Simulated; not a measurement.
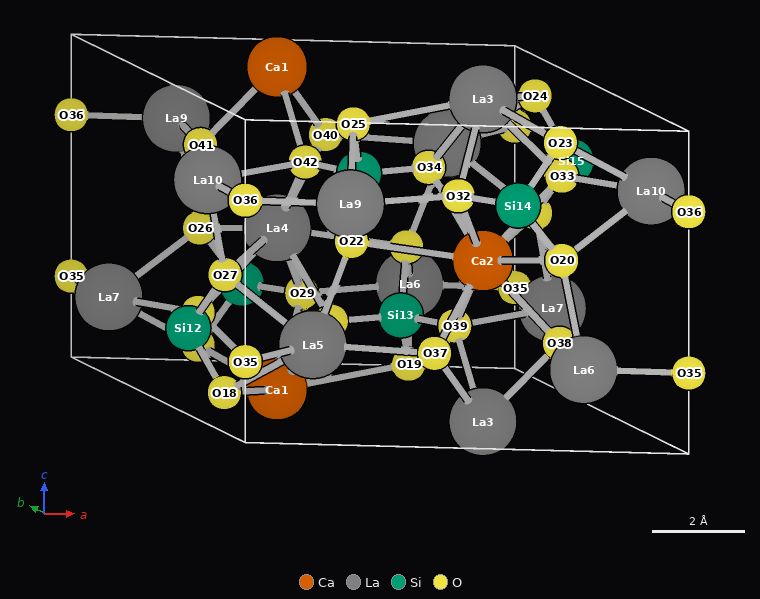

Fig. 1: The structure as given in the input (ball-and-stick view of the cell of the calculation, seen slightly off an axis; atoms are numbered from 1 in the order of the input). An atom can appear more than once, as a periodic image.

## Run report: CaLa4Si3O13, geometry relaxation (part 1 of 3)

The run: geometry relaxation of CaLa4Si3O13 (P6₃, 42 atoms in the cell). Method and program: DFT LDA, scalar-relativistic, plane waves, PAW, no spin polarisation.

The structure derives from a Materials Project entry. Figures and captions count atoms from 1; the log counts them from 0 in places.

Log:
```
Engine: dft, x86_64-unknown-linux-gnu
Pseudopotentials: kind: paw
Pseudopotential: Ca, paw, valence charge 10, recommended cutoff 420 eV (normal), Ca.paw
Pseudopotential: La, paw, valence charge 11, recommended cutoff 420 eV (normal), La.paw
Pseudopotential: Si, paw, valence charge 4, recommended cutoff 420 eV (normal), Si.paw
Pseudopotential: O, paw, valence charge 6, recommended cutoff 420 eV (normal), O.paw
Functional definition: SPW92
  exchange = slater_x
  correlation = pw_c
Crystal: 42 atoms, lattice volume = 589.905 Å³
Basis set: ecut = 420 eV, 11509 PW (Γ)
Bands: 186, of which v1, the nominal top of the filled ones, is band 144 counted from 1 (143 counted from 0)
Symmetry: 6 space group operations
Space group: P63 (ITA 173), of the structure as read, at distance tolerance 8.4e-5 Å
k-points: 9 of 36 (time reversal used)
Non-local potential: Ca, projectors of the file, l = 0: 3, l = 1: 2, l = 2: 2
Non-local potential: La, projectors of the file, l = 0: 3, l = 1: 2, l = 2: 2, l = 3: 3
Non-local potential: Si, projectors of the file, l = 0: 2, l = 1: 2, l = 2: 2
Non-local potential: O, projectors of the file, l = 0: 2, l = 1: 2, l = 2: 1
PAW form: soft (Blöchl's): semilocal exchange-correlation on the pseudo side does not see the compensation charge
PAW frozen core: Ca, regenerated for the run's functional, and the local potential with it (the file was generated under x = pbe(κ = 0.804, μ = 0.2195149727645171), c = pbe(β = 0.06672455060314922))
PAW frozen core: La, regenerated for the run's functional, and the local potential with it (the file was generated under x = pbe(κ = 0.804, μ = 0.2195149727645171), c = pbe(β = 0.06672455060314922))
PAW frozen core: Si, regenerated for the run's functional, and the local potential with it (the file was generated under x = pbe(κ = 0.804, μ = 0.2195149727645171), c = pbe(β = 0.06672455060314922))
PAW frozen core: O, regenerated for the run's functional, and the local potential with it (the file was generated under x = pbe(κ = 0.804, μ = 0.2195149727645171), c = pbe(β = 0.06672455060314922))
PAW one-centre angular grid: Ca, 110 points (default); XC on 64 Gauss nodes
PAW one-centre angular grid: La, 590 points (default); XC on 64 Gauss nodes
PAW one-centre angular grid: Si, 110 points (default); XC on 64 Gauss nodes
PAW one-centre angular grid: O, 110 points (default); XC on 64 Gauss nodes
Initial density: superposition of atomic densities (neutral atoms: chi_scale 0, normalization atom), corrected by the library's trained network
Initial wavefunctions: pseudopotential atomic-orbital guess
Functional: x = slater, c = lda
SCF iter   1: F=—  HF=-70318.888594 eV  |F-HF|=—  |Δ(HF+E_count)|=         —  Δρ=1.44e-2  dr2=1.16e0  ethr=1.77e-3  ⟨swp⟩=5.1  Hψ=6798  notcnv=0
preconditioner: auto → Resta (q_TF=auto, 2.421 Å⁻¹)  ε∞=5.0  [insulator: Δε(μ)=4.132 eV  Ē_g=12.525 eV  σ=0.100 eV  W_gap=1.00  n_scr=148 (ndim 8)  ℏωp=25.0 eV  f_vac=0.011  D(μ)=0.00/eV (n_scr^D=0)  ε∞_Penn≈5.0]
SCF iter   2: F=—  HF=-70318.606653 eV  |F-HF|=—  |Δ(HF+E_count)|=   2.82e-1  Δρ=4.55e-3  dr2=5.48e-2  ethr=4.02e-4  ⟨swp⟩=3.0  Hψ=3471  notcnv=0  defer=177
SCF iter   3: F=—  HF=-70318.594300 eV  |F-HF|=—  |Δ(HF+E_count)|=   1.24e-2  Δρ=1.99e-3  dr2=1.70e-2  ethr=1.90e-5  ⟨swp⟩=2.0  Hψ=2648  notcnv=0  defer=177
SCF iter   4: F=—  HF=-70318.592019 eV  |F-HF|=—  |Δ(HF+E_count)|=   2.28e-3  Δρ=1.36e-3  dr2=9.43e-3  ethr=5.89e-6  ⟨swp⟩=2.0  Hψ=2666  notcnv=0  defer=177
SCF iter   5: F=—  HF=-70318.589954 eV  |F-HF|=—  |Δ(HF+E_count)|=   2.06e-3  Δρ=1.99e-4  dr2=2.67e-4  ethr=3.27e-6  ⟨swp⟩=2.0  Hψ=2433  notcnv=0  defer=177
SCF iter   6: F=—  HF=-70318.589948 eV  |F-HF|=—  |Δ(HF+E_count)|=   6.24e-6  Δρ=8.30e-5  dr2=3.76e-5  ethr=9.26e-8  ⟨swp⟩=2.0  Hψ=2775  notcnv=0  defer=177
SCF iter   7: F=—  HF=-70318.589145 eV  |F-HF|=—  |Δ(HF+E_count)|=   8.03e-4  Δρ=3.15e-5  dr2=4.20e-6  ethr=1.30e-8  ⟨swp⟩=2.0  Hψ=2752  notcnv=0  defer=177
SCF iter   8: F=—  HF=-70318.589145 eV  |F-HF|=—  |Δ(HF+E_count)|=   7.61e-7  Δρ=8.64e-6  dr2=4.85e-7  ethr=1.46e-9  ⟨swp⟩=2.0  Hψ=2601  notcnv=0  defer=177
SCF iter   9: F=-70318.589145 eV  HF=-70318.589145 eV  |F-HF|=4.51e-9  |Δ(HF+E_count)|=   2.72e-8  Δρ=1.92e-6  dr2=2.91e-8  ethr=3.47e-11  ⟨swp⟩=13.2  Hψ=8664  notcnv=0
SCF 1 converged in 9 iterations: F = -70318.589145 eV  dr2 = 2.91e-8
  greatest PAW one-centre occupation: 0.996 electrons in one spin orbital (limit 2), on the Ca atom at site 1 (counted from 0), in its partial waves of l = 0
relax step   1: F+E_penalty+E_count = -70318.58914455 eV  Δ(F+E_penalty+E_count) = +0.000e0 eV  max|allowed force component| = 3.765e-1 eV/Å  Δτ_max = 0.0000 Å  P = -8.258 GPa  Ω = 589.905 Å³  (9 SCF iters, accepted)
Crystal: 42 atoms, lattice volume = 516.558 Å³
Basis set: ecut = 420 eV, 10055 PW (Γ)
Initial density: handed on by an earlier stage of this run
Initial wavefunctions: those handed on with the density
iter 1 solved again at ethr=5.04e-4 eV; its pass at ethr=3.10e-3 eV (dr2=1.45e0 eV) is discarded
SCF iter   1: F=—  HF=-70318.552777 eV  |F-HF|=—  |Δ(HF+E_count)|=         —  Δρ=1.43e-2  dr2=1.45e0  ethr=5.04e-4  ⟨swp⟩=1.2  Hψ=10304  notcnv=0
preconditioner: auto → Resta (q_TF=auto, 2.475 Å⁻¹)  ε∞=5.0  [insulator: Δε(μ)=4.773 eV  Ē_g=13.392 eV  σ=0.100 eV  W_gap=1.00  n_scr=136 (ndim 8)  ℏωp=26.7 eV  f_vac=0.000  D(μ)=0.00/eV (n_scr^D=0)  ε∞_Penn≈5.0]
SCF iter   2: F=—  HF=-70318.161573 eV  |F-HF|=—  |Δ(HF+E_count)|=   3.91e-1  Δρ=6.95e-3  dr2=3.85e-1  ethr=5.03e-4  ⟨swp⟩=4.3  Hψ=3280  notcnv=0  defer=2
SCF iter   3: F=—  HF=-70318.046736 eV  |F-HF|=—  |Δ(HF+E_count)|=   1.15e-1  Δρ=4.19e-3  dr2=8.94e-2  ethr=1.34e-4  ⟨swp⟩=3.0  Hψ=2797  notcnv=0  defer=264
SCF iter   4: F=—  HF=-70318.025745 eV  |F-HF|=—  |Δ(HF+E_count)|=   2.10e-2  Δρ=1.16e-3  dr2=6.84e-3  ethr=3.11e-5  ⟨swp⟩=2.0  Hψ=2602  notcnv=0  defer=264
SCF iter   5: F=—  HF=-70318.024917 eV  |F-HF|=—  |Δ(HF+E_count)|=   8.27e-4  Δρ=6.91e-4  dr2=2.11e-3  ethr=2.38e-6  ⟨swp⟩=2.0  Hψ=2436  notcnv=0  defer=264
SCF iter   6: F=—  HF=-70318.023785 eV  |F-HF|=—  |Δ(HF+E_count)|=   1.13e-3  Δρ=1.45e-4  dr2=1.18e-4  ethr=7.33e-7  ⟨swp⟩=2.0  Hψ=2694  notcnv=0  defer=284
SCF iter   7: F=—  HF=-70318.023796 eV  |F-HF|=—  |Δ(HF+E_count)|=   1.07e-5  Δρ=4.75e-5  dr2=1.02e-5  ethr=4.09e-8  ⟨swp⟩=2.0  Hψ=2453  notcnv=0  defer=284
SCF iter   8: F=-70318.023793 eV  HF=-70318.023795 eV  |F-HF|=2.17e-6  |Δ(HF+E_count)|=   6.38e-7  Δρ=2.69e-5  dr2=3.00e-6  ethr=1.46e-9  ⟨swp⟩=15.8  Hψ=10192  notcnv=0
SCF 2 converged in 8 iterations: F = -70318.023793 eV  dr2 = 3.00e-6
[... from here on the iterations of each SCF are left out, up to the last one ...]
relax step   2: F+E_penalty+E_count = -70318.02379332 eV  Δ(F+E_penalty+E_count) = +5.654e-1 eV  max|allowed force component| = 1.077e0 eV/Å  Δτ_max = 0.1043 Å  P = +10.269 GPa  Ω = 516.558 Å³  energy of the carried Pulay correction = +3.463e-1 eV  (8 SCF iters, dr2 threshold 4.20e-6 eV, rejected (line search))
Crystal: 42 atoms, lattice volume = 559.814 Å³
Basis set: ecut = 420 eV, 10943 PW (Γ)
preconditioner: auto → Resta (q_TF=auto, 2.442 Å⁻¹)  ε∞=4.8  [insulator: Δε(μ)=4.474 eV  Ē_g=13.260 eV  σ=0.100 eV  W_gap=1.00  n_scr=136 (ndim 8)  ℏωp=25.7 eV  f_vac=0.014  D(μ)=0.00/eV (n_scr^D=0)  ε∞_Penn≈4.8]
SCF 3 converged in 10 iterations: F = -70319.657104 eV  dr2 = 4.76e-9
relax step   3: F+E_penalty+E_count = -70319.65710441 eV  Δ(F+E_penalty+E_count) = -1.068e0 eV  max|allowed force component| = 3.756e-1 eV/Å  Δτ_max = 0.0633 Å  P = -1.875 GPa  Ω = 559.814 Å³  energy of the carried Pulay correction = +1.367e-1 eV  (10 SCF iters, accepted)
Crystal: 42 atoms, lattice volume = 555.292 Å³
Basis set: ecut = 420 eV, 10787 PW (Γ)
preconditioner: auto → Resta (q_TF=auto, 2.446 Å⁻¹)  ε∞=4.9  [insulator: Δε(μ)=4.567 eV  Ē_g=13.084 eV  σ=0.100 eV  W_gap=1.00  n_scr=136 (ndim 8)  ℏωp=25.8 eV  f_vac=0.004  D(μ)=0.00/eV (n_scr^D=0)  ε∞_Penn≈4.9]
SCF 4 converged in 7 iterations: F = -70319.831284 eV  dr2 = 1.14e-6
relax step   4: F+E_penalty+E_count = -70319.83128416 eV  Δ(F+E_penalty+E_count) = -1.742e-1 eV  max|allowed force component| = 1.827e-1 eV/Å  Δτ_max = 0.1000 Å  P = -0.595 GPa  Ω = 555.292 Å³  energy of the carried Pulay correction = +1.579e-1 eV  (7 SCF iters, dr2 threshold 4.20e-6 eV, accepted)
Crystal: 42 atoms, lattice volume = 550.677 Å³
Basis set: ecut = 420 eV, 10727 PW (Γ)
preconditioner: auto → Resta (q_TF=auto, 2.449 Å⁻¹)  ε∞=4.9  [insulator: Δε(μ)=4.765 eV  Ē_g=13.083 eV  σ=0.100 eV  W_gap=1.00  n_scr=136 (ndim 8)  ℏωp=25.9 eV  f_vac=0.001  D(μ)=0.00/eV (n_scr^D=0)  ε∞_Penn≈4.9]
SCF 5 converged in 8 iterations: F = -70319.942059 eV  dr2 = 1.61e-7
relax step   5: F+E_penalty+E_count = -70319.94205947 eV  Δ(F+E_penalty+E_count) = -1.108e-1 eV  max|allowed force component| = 1.369e-1 eV/Å  Δτ_max = 0.1484 Å  P = +0.499 GPa  Ω = 550.677 Å³  energy of the carried Pulay correction = +1.796e-1 eV  (8 SCF iters, dr2 threshold 2.09e-6 eV, accepted)
Crystal: 42 atoms, lattice volume = 551.030 Å³
Basis set: ecut = 420 eV, 10751 PW (Γ)
preconditioner: auto → Resta (q_TF=auto, 2.449 Å⁻¹)  ε∞=4.9  [insulator: Δε(μ)=4.639 eV  Ē_g=13.052 eV  σ=0.100 eV  W_gap=1.00  n_scr=136 (ndim 8)  ℏωp=25.9 eV  f_vac=0.002  D(μ)=0.00/eV (n_scr^D=0)  ε∞_Penn≈4.9]
SCF 6 converged in 7 iterations: F = -70319.962508 eV  dr2 = 2.14e-7
relax step   6: F+E_penalty+E_count = -70319.96250845 eV  Δ(F+E_penalty+E_count) = -2.045e-2 eV  max|allowed force component| = 1.921e-1 eV/Å  Δτ_max = 0.0713 Å  P = +0.241 GPa  Ω = 551.030 Å³  energy of the carried Pulay correction = +1.780e-1 eV  (7 SCF iters, dr2 threshold 1.93e-6 eV, accepted)
Crystal: 42 atoms, lattice volume = 551.387 Å³
preconditioner: auto → Resta (q_TF=auto, 2.448 Å⁻¹)  ε∞=5.0  [insulator: Δε(μ)=4.812 eV  Ē_g=13.023 eV  σ=0.100 eV  W_gap=1.00  n_scr=136 (ndim 8)  ℏωp=25.9 eV  f_vac=0.001  D(μ)=0.00/eV (n_scr^D=0)  ε∞_Penn≈5.0]
SCF 7 converged in 7 iterations: F = -70319.967057 eV  dr2 = 6.23e-7
relax step   7: F+E_penalty+E_count = -70319.96705680 eV  Δ(F+E_penalty+E_count) = -4.548e-3 eV  max|allowed force component| = 1.106e-1 eV/Å  Δτ_max = 0.0270 Å  P = +0.076 GPa  Ω = 551.387 Å³  energy of the carried Pulay correction = +1.763e-1 eV  (7 SCF iters, dr2 threshold 2.31e-6 eV, accepted)
Crystal: 42 atoms, lattice volume = 551.864 Å³
preconditioner: auto → Resta (q_TF=auto, 2.448 Å⁻¹)  ε∞=4.9  [insulator: Δε(μ)=4.706 eV  Ē_g=13.026 eV  σ=0.100 eV  W_gap=1.00  n_scr=136 (ndim 8)  ℏωp=25.9 eV  f_vac=0.002  D(μ)=0.00/eV (n_scr^D=0)  ε∞_Penn≈4.9]
SCF 8 converged in 6 iterations: F = -70319.976913 eV  dr2 = 5.11e-7
relax step   8: F+E_penalty+E_count = -70319.97691263 eV  Δ(F+E_penalty+E_count) = -9.856e-3 eV  max|allowed force component| = 5.759e-2 eV/Å  Δτ_max = 0.0141 Å  P = -0.038 GPa  Ω = 551.864 Å³  energy of the carried Pulay correction = +1.740e-1 eV  (6 SCF iters, dr2 threshold 7.64e-7 eV, accepted)
Crystal: 42 atoms, lattice volume = 551.503 Å³
preconditioner: auto → Resta (q_TF=auto, 2.448 Å⁻¹)  ε∞=4.9  [insulator: Δε(μ)=4.718 eV  Ē_g=13.029 eV  σ=0.100 eV  W_gap=1.00  n_scr=136 (ndim 8)  ℏωp=25.9 eV  f_vac=0.002  D(μ)=0.00/eV (n_scr^D=0)  ε∞_Penn≈4.9]
SCF 9 converged in 6 iterations: F = -70319.978850 eV  dr2 = 1.46e-7
relax step   9: F+E_penalty+E_count = -70319.97885008 eV  Δ(F+E_penalty+E_count) = -1.937e-3 eV  max|allowed force component| = 3.013e-2 eV/Å  Δτ_max = 0.0068 Å  P = +0.026 GPa  Ω = 551.503 Å³  energy of the carried Pulay correction = +1.757e-1 eV  (6 SCF iters, dr2 threshold 2.07e-7 eV, accepted)
Initial wavefunctions: pseudopotential atomic-orbital guess (no wavefunctions were taken with the density)
iter 1 solved again at ethr=2.96e-7 eV; its pass at ethr=3.10e-3 eV (dr2=8.52e-4 eV) is discarded
SCF iter   1: F=—  HF=-70319.853852 eV  |F-HF|=—  |Δ(HF+E_count)|=         —  Δρ=5.43e-4  dr2=2.34e-4  ethr=2.96e-7  ⟨swp⟩=5.1  Hψ=13858  notcnv=0
preconditioner: auto → Resta (q_TF=auto, 2.448 Å⁻¹)  ε∞=4.9  [insulator: Δε(μ)=4.716 eV  Ē_g=13.033 eV  σ=0.100 eV  W_gap=1.00  n_scr=136 (ndim 8)  ℏωp=25.9 eV  f_vac=0.002  D(μ)=0.00/eV (n_scr^D=0)  ε∞_Penn≈4.9]
SCF iter   2: F=—  HF=-70319.853835 eV  |F-HF|=—  |Δ(HF+E_count)|=   1.69e-5  Δρ=2.57e-4  dr2=6.64e-5  ethr=8.13e-8  ⟨swp⟩=2.0  Hψ=2829  notcnv=0
SCF iter   3: F=—  HF=-70319.853845 eV  |F-HF|=—  |Δ(HF+E_count)|=   1.03e-5  Δρ=1.03e-4  dr2=7.66e-6  ethr=2.31e-8  ⟨swp⟩=2.0  Hψ=2415  notcnv=0
SCF iter   4: F=—  HF=-70319.854623 eV  |F-HF|=—  |Δ(HF+E_count)|=   7.78e-4  Δρ=1.62e-5  dr2=1.16e-6  ethr=2.66e-9  ⟨swp⟩=2.0  Hψ=2880  notcnv=0
SCF iter   5: F=-70319.854623 eV  HF=-70319.854623 eV  |F-HF|=1.30e-8  |Δ(HF+E_count)|=   2.43e-7  Δρ=2.33e-6  dr2=2.00e-8  ethr=1.46e-11  ⟨swp⟩=3.7  Hψ=7143  notcnv=0
SCF 10 converged in 5 iterations: F = -70319.854623 eV  dr2 = 2.00e-8
relax step  10: F+E_penalty+E_count = -70319.85462272 eV  Δ(F+E_penalty+E_count) = +1.242e-1 eV  max|allowed force component| = 3.024e-2 eV/Å  Δτ_max = 0.0000 Å  P = -0.379 GPa  Ω = 551.503 Å³  stress off target by 3.90e-1 GPa  SCF on the basis re-selected at this cell (its energy is not comparable with the rows above)  (5 SCF iters)
```

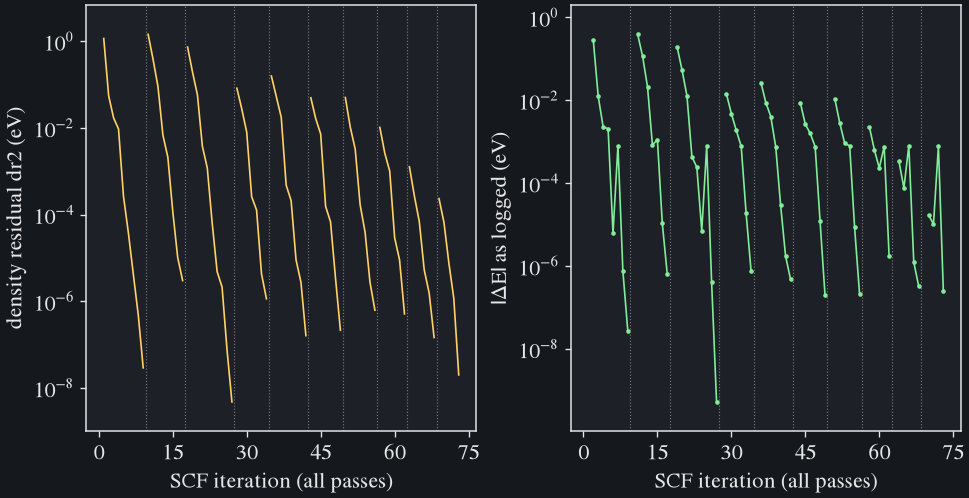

Fig. 2: Convergence of the self-consistent field: density residual dr2 and size of the energy change against the SCF iteration. The dotted lines part the SCF passes of the relaxation: geometry steps, rejected trials and re-solves on a re-selected basis. The 10 passes take 5 to 10 iterations each, 73 in all.

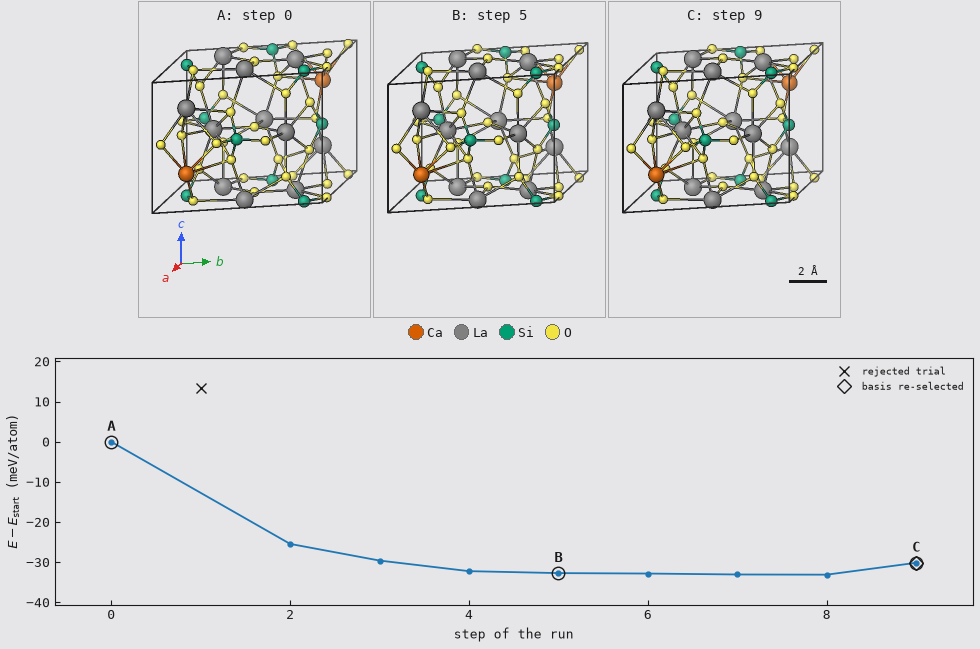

Fig. 3: Frames of the relaxation (ball-and-stick view of the cell of the calculation (origin shifted), seen slightly off an axis) above the curves, on which the letters mark them (the first geometry is step 0 here and step 1 in the log).

Run time: the LDA cell relaxation behind this (42 atoms in its input) took 3.4 min of wall time on 8 threads of Intel Xeon Platinum 8259CL (Skylake/Cascade Lake), with a peak memory of 4 GiB. Command: `dft run input.yaml --threads 8 --pin off --max-ram 22528MiB --backend cpu --events-out ev --progress --plain --runs-dir out`. The host was shared, and the program was a development build.
